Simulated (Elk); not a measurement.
BaO (Fm-3m): refractive index against wavelength

The refractive index of BaO (Fm-3m) below the direct gap (1.81 eV on the mesh) is read from one computed spectrum, n = √(Re ε).

It takes space group Fm-3m (No. 225, cubic). The conventional cell has a = 5.500 Å, b = 5.500 Å, c = 5.500 Å, α = 90.00°, β = 90.00°, γ = 90.00°. Ba on site a has 6 O at 2.75 Å as nearest neighbours. O on site b has 6 Ba at 2.75 Å as nearest neighbours.

Method: Elk 11.2.3 (patched build), LDA, independent particles, k-mesh 10×10×10, Lorentzian half width 0.15 eV.

Launch of the response step: `OMP_NUM_THREADS=4 elk`. The run took 9 s, its band step included, on 4 threads of Arm Neoverse V1, with other jobs on the host.

| wavelength (nm) | photon energy E (eV) | n |
| --- | --- | --- |
| 3000 | 0.413 | 2.1164 |
| 2000 | 0.620 | 2.1212 |
| 1550 | 0.800 | ? |
| 1310 | 0.946 | 2.1331 |
| 1064 | 1.165 | 2.1448 |

In the single-oscillator model n² − 1 = E₀E_d/(E₀² − E²), so 1/(n² − 1) = E₀/E_d − E²/(E₀E_d) is linear in E².

Working, on the rows shown:

| x = E² (eV²) | y = 1/(n² − 1) |
| --- | --- |
| 0.170801 | 0.287427 |
| 0.384302 | 0.285756 |
| 0.895757 | 0.281681 |
| 1.35784 | 0.277765 |

Means: x̄ = 0.70218, ȳ = 0.28316. Σ(x − x̄)(y − ȳ) = -0.006916, Σ(x − x̄)² = 0.8508. Slope = -0.006916 / 0.8508 = -0.008129; intercept = ȳ − slope · x̄ = 0.28887. Turned back into n, the line misses the rows shown by at most 0.00029.

Problem. Fill in the last column of the withheld row.

Solution. At x = 0.63984 the line gives y = 0.28366, that is 2.1273. The run gave 2.1270, so the interpolation is off by 0.00028, 1.0 % of the range in the table.

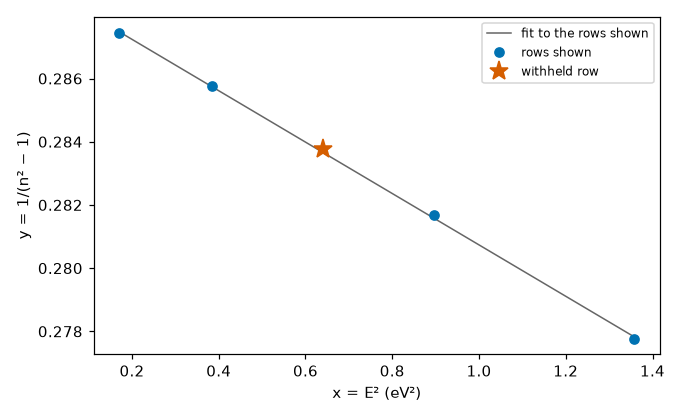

Refitted with all rows, the slope is -0.008135 and the intercept 0.28889. These give E₀ = √(intercept/−slope) = 5.96 eV and E_d = E₀/intercept = 20.6 eV; E₀ is 3.3 times the direct gap. The electronic limit at long wavelengths, without lattice vibrations, is n = √(1 + 1/intercept) = 2.112. The cell comes from an older database entry, whose edges can be off by a per cent or so. Excitons are left out and so are local fields; LDA gaps are as a rule too small. The values come from a sum over the points of one k-mesh and carry its error, which grows as the direct gap shrinks. Spin-orbit coupling is left out.
